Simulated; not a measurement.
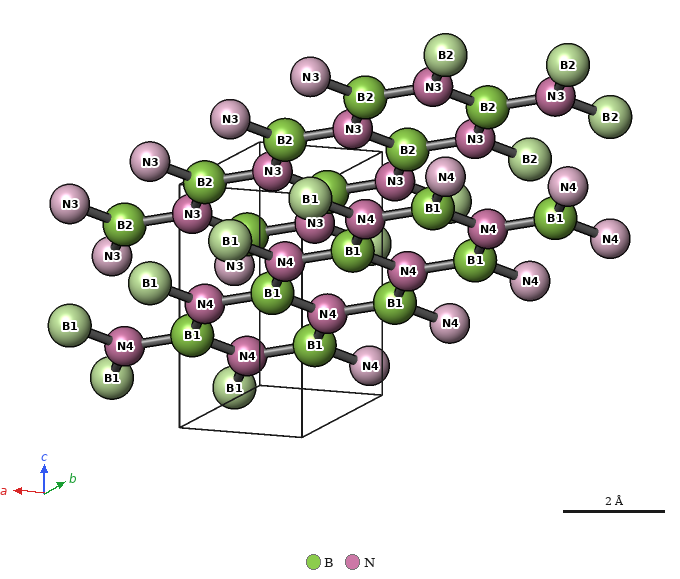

**Figure 1.** The structure as given in the input (ball-and-stick view of the cell of the calculation, repeated 2 × 4 × 1, seen at an oblique angle; neighbours outside the cell are drawn fainter; atoms are numbered from 1 in the order of the input). Near neighbours in the crystal (not all of them lie inside the picture): B has 3 N at 1.42 Å; N has 3 B at 1.42 Å.

**BN: single-point calculation**

BN (4 atoms in the cell), computed with DFT, LDA, all-electron LAPW, scalar-relativistic; levels at fixed fractional wave vectors of a strained or displaced cell, no spin polarisation.

The structure derives from an entry of the Crystallography Open Database. It belongs to a series of runs on one base structure; here: under 15 GPa. Figures and captions count atoms from 1; the log counts them from 0 in places.

**Input file**
```yaml
crystal:
  lattice:
    - [2.46582167278, 0.0, 0.0]
    - [-1.23291083639, 2.13546420983, 0.0]
    - [0.0, 0.0, 5.38690956817]
  atoms:
    - { symbol: B, position: [0.333333333333, 0.666666666667, 0.25] }
    - { symbol: B, position: [0.666666666667, 0.333333333333, 0.75] }
    - { symbol: "N", position: [0.333333333333, 0.666666666667, 0.75] }
    - { symbol: "N", position: [0.666666666667, 0.333333333333, 0.25] }
kpoints:
  mp_grid: { grid: [10, 10, 4] }
scf:
  occupations: { method: fixed }
  convergence: { dr2_threshold: 1.0e-10 }
hamiltonian:
  xc: lda
  pseudopotentials: { kind: all_electron, lapw: { basis_error: 0.0005 } }
output:
  forces: true
  stress: true
  eigenstates:
    kpoints:
      - [0.0, 0.0, 0.0]
      - [0.5, -0.5, 0.0]
      - [0.0, 0.5, 0.0]
      - [0.5, 0.0, 0.0]
      - [-0.625, 0.3125, 0.0]
      - [-0.3125, -0.3125, 0.0]
      - [-0.3125, 0.625, 0.0]
      - [0.0, 0.0, -0.5]
      - [-0.5, 0.0, -0.5]
      - [-0.5, 0.5, -0.5]
      - [0.0, -0.5, -0.5]
  eigenvalues: true
```

Machine: 1 thread of Arm Neoverse V2, 24 GiB of memory available, shared host.

Command:
```bash
dft run input.yaml --threads 1 --pin off --max-ram 3072MiB --backend cpu --events-out ev --progress --plain --runs-dir out
```

**The program's output**
```
LAPW: plane waves up to 12.477 Å⁻¹, error target 5.0e-4 eV per atom; small_component_spin mean_spin; B in spheres of 0.677 Å, 5 of its electrons in bands, Dirac shells []; N in spheres of 0.746 Å, 7 of its electrons in bands, Dirac shells [] (how accurate: hamiltonian.pseudopotentials.lapw.basis_error, Limitations)
Engine: dft, aarch64-unknown-linux-gnu
Pseudopotentials: kind: all_electron
Pseudopotential: B, LAPW, valence charge 5, lapw/all_electron/scalar/gaussian/B, Koelling and Harmon's equation, gaussian nucleus
Pseudopotential: N, LAPW, valence charge 7, lapw/all_electron/scalar/gaussian/N, Koelling and Harmon's equation, gaussian nucleus
Functional definition: SPW92
  exchange = slater_x
  correlation = pw_c
davidson cushion auto → on  (no smearing: the cushion is to keep the highest requested band from converging to the state above it; pin scf.eigensolver.cushion to override)
Crystal: 4 atoms, lattice volume = 28.366 Å³
Basis set: ecut = 593.0792130900325 eV, 921 PW (Γ), exchange–correlation at level 2
Bands: 16, of which v1, the nominal top of the filled ones, is band 12 counted from 1 (11 counted from 0)
Symmetry: 24 space group operations
Space group: P63/mmc (ITA 194), of the structure as read, at distance tolerance 3.0e-5 Å
k-points: 42 of 400
Non-local potential: B, projectors of the file, none
Non-local potential: N, projectors of the file, none
Initial density: superposition of atomic densities (chi_scale 0.1, normalization cell, long waves kept (reshape's long-wave potential 0.00 eV rms))
Initial wavefunctions: plane waves of lowest kinetic energy (no species holds an atomic orbital)
Functional: x = slater, c = lda
iter 1 solved again at ethr=3.51e-2 eV; its pass at ethr=1.00e-1 eV (dr2=8.41e0 eV) is discarded
SCF iter   1: F=—  HF=-4309.228007 eV  |F-HF|=—  |Δ(HF+E_count)|=         —  Δρ=1.82e-1  dr2=8.42e0  ethr=3.51e-2  ⟨swp⟩=2.1  Hψ=4800  notcnv=0
preconditioner: auto → none  [insulator: Δε(μ)=5.860 eV  Ē_g=17.858 eV  n_scr=4 (ndim 8)  ℏωp=27.9 eV  f_vac=0.000  ε∞_Penn≈3.4]
iter 2 solved again at ethr=2.74e-3 eV; its pass at ethr=3.51e-2 eV (dr2=6.57e-1 eV) is discarded
SCF iter   2: F=—  HF=-4305.808251 eV  |F-HF|=—  |Δ(HF+E_count)|=    3.42e0  Δρ=6.34e-2  dr2=6.58e-1  ethr=2.74e-3  ⟨swp⟩=2.0  Hψ=3591  notcnv=0
SCF iter   3: F=—  HF=-4305.480930 eV  |F-HF|=—  |Δ(HF+E_count)|=   3.27e-1  Δρ=2.47e-2  dr2=1.11e-1  ethr=2.74e-3  ⟨swp⟩=3.0  Hψ=1869  notcnv=0
SCF iter   4: F=—  HF=-4305.442544 eV  |F-HF|=—  |Δ(HF+E_count)|=         —  Δρ=6.06e-3  dr2=5.77e-3  ethr=4.62e-4  ⟨swp⟩=3.0  Hψ=1934  notcnv=0
the basis was enlarged: its passes take 56.0 KiB over the memory plan, 1 of 1 planned eigensolver slots
SCF iter   5: F=—  HF=-4305.441009 eV  |F-HF|=—  |Δ(HF+E_count)|=   1.54e-3  Δρ=6.78e-4  dr2=5.79e-5  ethr=2.40e-5  ⟨swp⟩=3.0  Hψ=2010  notcnv=0
SCF iter   6: F=—  HF=-4305.441001 eV  |F-HF|=—  |Δ(HF+E_count)|=   8.00e-6  Δρ=4.45e-5  dr2=2.21e-7  ethr=2.41e-7  ⟨swp⟩=3.0  Hψ=1851  notcnv=0
SCF iter   7: F=—  HF=-4305.441001 eV  |F-HF|=—  |Δ(HF+E_count)|=   3.87e-9  Δρ=2.16e-6  dr2=7.11e-10  ethr=9.21e-10  ⟨swp⟩=3.6  Hψ=2160  notcnv=0
SCF iter   8: F=-4305.441001 eV  HF=-4305.441001 eV  |F-HF|=1.00e-11  |Δ(HF+E_count)|=  3.32e-10  Δρ=1.01e-7  dr2=9.51e-13  ethr=4.19e-12 (applied; sched 2.96e-12)  ⟨swp⟩=3.1  Hψ=2111  notcnv=0
SCF 1 converged in 8 iterations: F = -4305.441001 eV  dr2 = 9.51e-13
NSCF: frozen V_eff on 11 k-points
SCF converged after 8 iterations
Free energy (F): -4305.441001 eV
Harris-Foulkes:  -4305.441001 eV  (|F-HF|=1.00e-11)
Internal energy: -4305.441001 eV  (E = F + TS)
E sigma→0 (E₀):  -4305.441001 eV
Fermi energy:    7.760144 eV
--- Per-component energies (eV) ---
  E_band       = -2094.459968
  E_kinetic    = 4289.414518
  E_xc         = -567.588240
  E_electrostatic = -8027.267278  (all electrons and nuclei)
  E_smearing   = -0.000000  (= −TS)
  E_closure    = 0.000000  (closes the sum)
  E_atoms      = -4267.027354  (free atoms, spherical and without spin; not in F)
  Σ components = -4305.441001   (vs F -4305.441001, Δ=0.00e0)
  Basis errors (estimates in eV, not in F): energy 2.9e-4 per atom: plane waves 2.7e-4 (1.7e-4 summed), levels above the bands 0.0e0, relativity 1.2e-8, radial functions 1.4e-5, core shells 0.0e0; eigenvalues (radial functions only) 2.1e-6; not estimated: angular momenta, meshes, grids; target (lapw.basis_error) 5.0e-4; muffin-tin radii B 0.677 Å, N 0.746 Å
--- Forces (eV/Å), atoms counted from 1 ---
  atom   1  B      0.00000000     0.00000000    -0.00000000
  atom   2  B      0.00000000    -0.00000000     0.00000000
  atom   3  N     -0.00000000     0.00000000    -0.00000000
  atom   4  N      0.00000000    -0.00000000     0.00000000
  max |Σ_I F_I| component: 1.85e-16 eV/Å
--- Stress (GPa, compression-positive) ---
       15.269900       0.000000       0.000000
       -0.000000      15.269900       0.000000
        0.000000       0.000000      15.002462
  P = ⅓ Tr σ = 15.1808 GPa (151.808 kbar)
--- Band table (eV; the first three rows and the last of 42) ---
  k-point 0: bands = ["-363.1517", "-363.1517", "-161.7381", "-161.7381", "-10.8450", "-9.5954", "-0.2931", "4.9781", "6.1472", "6.1472", "6.3809", "6.3809", "14.7563", "19.0942", "19.0942", "19.6491"]
  k-point 1: bands = ["-363.1517", "-363.1517", "-161.7381", "-161.7381", "-10.6938", "-9.8198", "0.3474", "3.9499", "6.1808", "6.1808", "6.3460", "6.3460", "15.9678", "19.1684", "19.1684", "19.5601"]
  k-point 2: bands = ["-363.1517", "-363.1517", "-161.7381", "-161.7381", "-10.2919", "-10.2919", "1.9877", "1.9877", "6.2627", "6.2627", "6.2627", "6.2627", "18.2124", "18.2124", "19.3569", "19.3569"]
  k-point 41: bands = ["-363.1517", "-363.1517", "-161.7379", "-161.7379", "-6.4633", "-6.4633", "-0.7557", "-0.7557", "0.5949", "0.5949", "7.3085", "7.3085", "12.2228", "12.2228", "19.6123", "19.6123"]
```

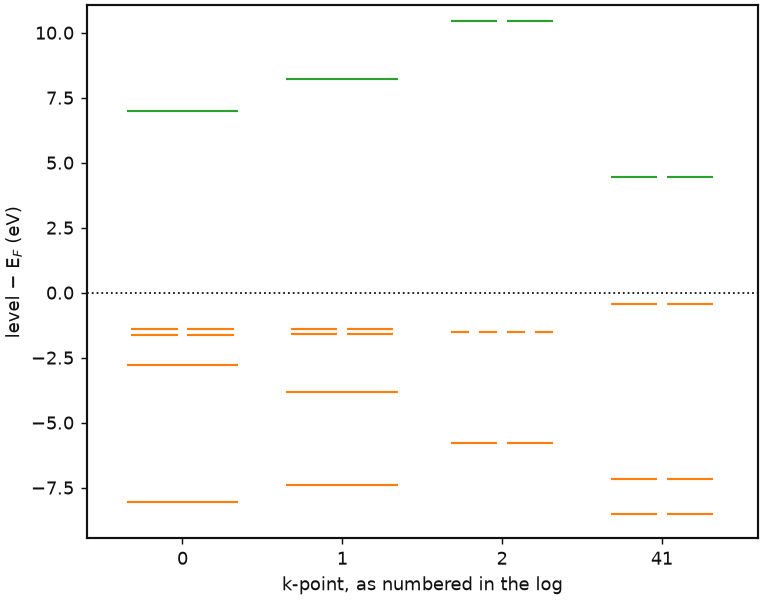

**Figure 2.** Kohn–Sham levels near the Fermi level (dotted) at the few k-points that the log prints; levels within 0.02 eV of each other stand side by side. Among these points the highest filled and lowest empty levels are 4.91 eV apart; the gap on the full mesh, 3.78 eV, has an edge at a point that isn't printed.

**Key numbers**

- outcome: converged
- space group (tolerance 0.01 Å): P6₃/mmc (194)
- electrons in bands (core shells apart): 24
- free energy: −4305.4410 eV
- Fermi energy: 7.760 eV
- gap on the k-point mesh: 3.78 eV
- pressure: 15.18 GPa
- largest force (length of the vector): under 0.001 eV/Å
- wall time: 15 s
- peak memory: 0.37 GiB

**Notes**

The cell is under a pressure of 15.2 GPa at this level, so it is not at its equilibrium volume.
